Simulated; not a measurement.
# TaRe: what the electrons do

Space group Cmmm; the calculation finds a residual pressure of about −6 GPa at this fixed cell. The cell comes from a database of computed structures, not from a measurement.

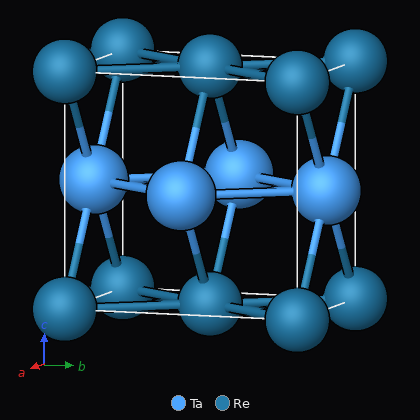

The conventional cell.

The calculation's input:

```
crystal:
  lattice:
    - [1.59633279, -2.2893158474, 0.0]
    - [1.59633279, 2.2893158474, 0.0]
    - [0.0, 0.0, 4.4440933868]
  atoms:
    - { symbol: Ta, position: [0.5, 0.5, 0.5] }
    - { symbol: Re, position: [0.0, 0.0, 0.0] }
basis:
  ecutwfc: 420
  fft_grid_basis: typed
kpoints:
  mp_grid: { grid: [12, 12, 8] }
hamiltonian:
  xc: pbesol
  pseudopotentials: { kind: paw }
scf:
  occupations: { method: gaussian, width: 0.05 }
output:
  forces: true
  stress: true
  eigenvalues: true
  bader: true
  write_density: true
  volumetric_format: npy
  elf: true
```

Run with:

```sh
dft run input.yaml --threads 1 --pin off --max-ram 2560MiB --backend cpu --events-out ev --progress --plain --runs-dir out
```

The picture shows the conventional cell (a = 3.19 Å, b = 4.58 Å, c = 4.44 Å, α = 90.00°, β = 90.00°, γ = 90.00°).

All numbers below come from DFT PBEsol, scalar-relativistic, plane waves, PAW.

Core electrons are frozen (PAW), so the maps are meaningful between the atoms, not at the nuclei.

### 1. Bonding charge

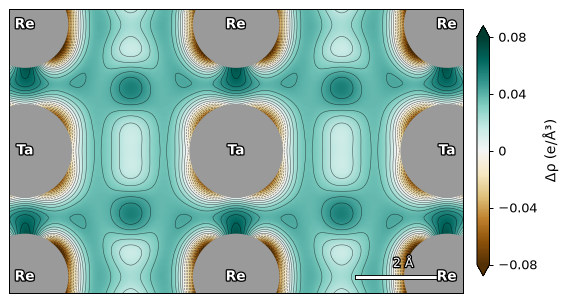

Deformation density (self-consistent density less superposed neutral spherical atoms): a map on the (101) plane of the conventional cell, with grey discs over the atomic cores. Cores are masked to 1.0 Å (Ta) and 0.9 Å (Re).

**Where does charge go when the atoms form this crystal?**

Re–Ta (2.74 Å): Δρ is +0.06 e/Å³ at the midpoint. Ta–Ta (2.79 Å): Δρ is +0.03 e/Å³ at the midpoint (this contact isn't in the plane drawn). Re–Re (2.79 Å): Δρ is +0.05 e/Å³ at the midpoint (this contact isn't in the plane drawn). Over the whole cell, outside the masked cores, the largest gain lies at the edge of the masked core of Re, and the largest loss lies there too, in other directions. In all about 0.30 e an atom is rearranged against the free atoms. Bader charges: Ta +0.70 and Re −0.70 e. Among metals such charges hang on how the charge between the atoms is shared out.

### 2. States by energy

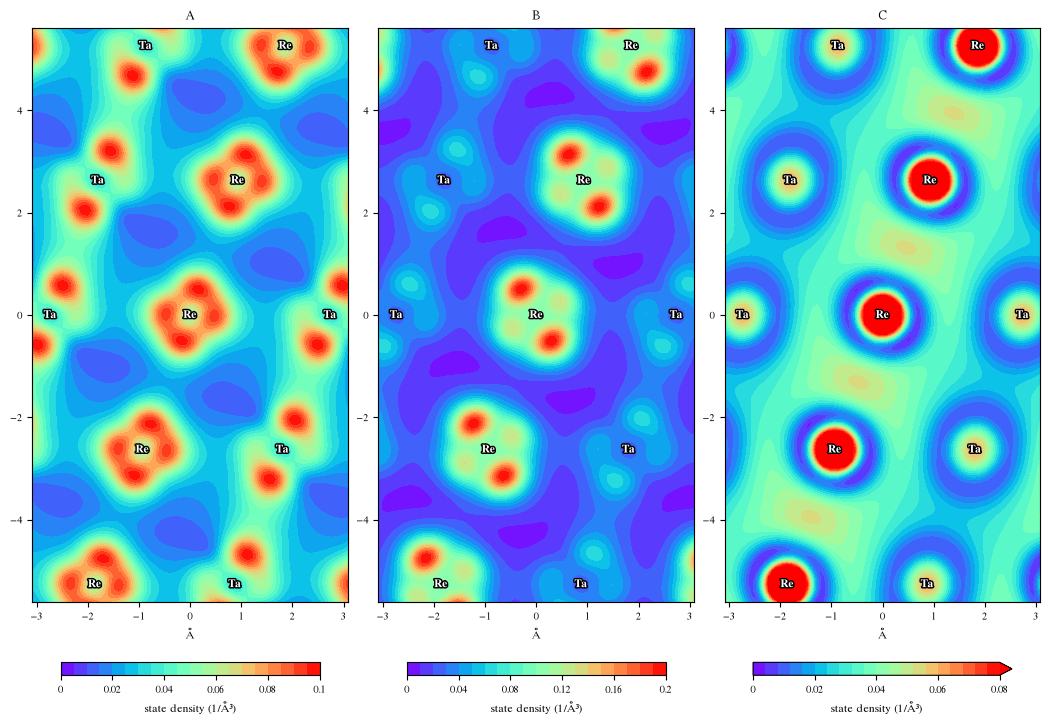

TaRe: densities of the states in three energy windows, on the (111) plane of the conventional cell.

**Match the panels to the energy ranges (zero at the Fermi level): −9.4 to −6.3 eV, −1.2 to 0.0 eV and 0.0 to +1.2 eV.**

Panel A: −1.2 to 0.0 eV, the filled states just under the Fermi level, mainly Ta 5d (50 %) and Re 5d (40 %).
Panel B: 0.0 to +1.2 eV, the empty states just over the Fermi level, mainly Re 5d (60 %) and Ta 5d (35 %).
Panel C: −9.4 to −6.3 eV, the lower third of the occupied valence band, mainly Re 6s (45 %) and Ta 6s (35 %).
The characters are Löwdin shares on a minimal set of atomic orbitals.

### 3. Change of volume

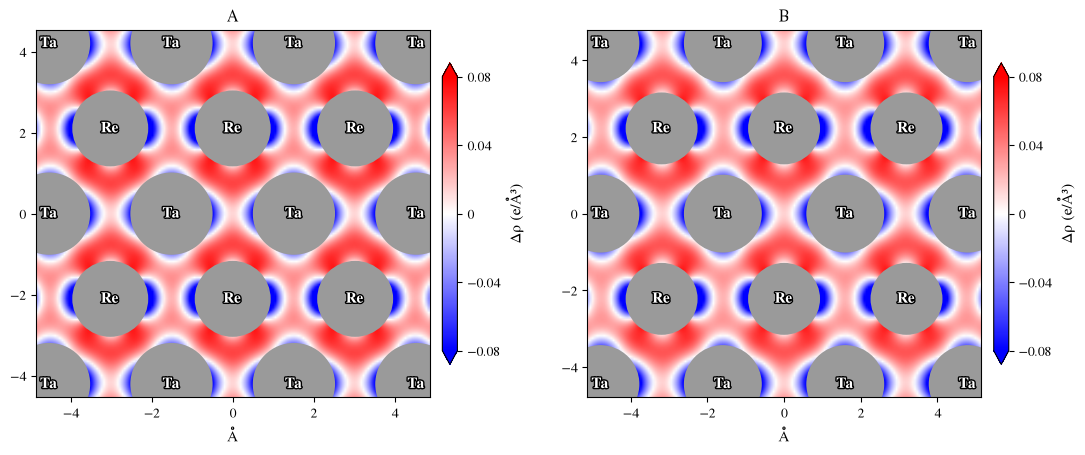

TaRe: deformation density on the (010) plane of the conventional cell at two volumes, with the same fractional coordinates and one colour scale. Grey discs cover the cores.

**Which panel is the larger cell, by how much, and what changes?**

B is the larger cell: A has 85 % of the volume of B.
- From B to A, Re–Ta goes from 2.74 to 2.59 Å, and Δρ at its midpoint from +0.056 to +0.058 e/Å³.
- The pressure is −6 GPa in B and 57 GPa in A.
- The rearranged charge is 0.30 e an atom in B and 0.26 e in A.

### 4. Putting it together

The two pressures give a mean stiffness −ΔP/Δln V of about 385 GPa over this range, with the atoms held at their fractional positions.

Run times: 22 s (base cell), 5.5 s (state densities) and 28 s (scaled cell), on 1 thread of Arm Neoverse V2 (shared host).
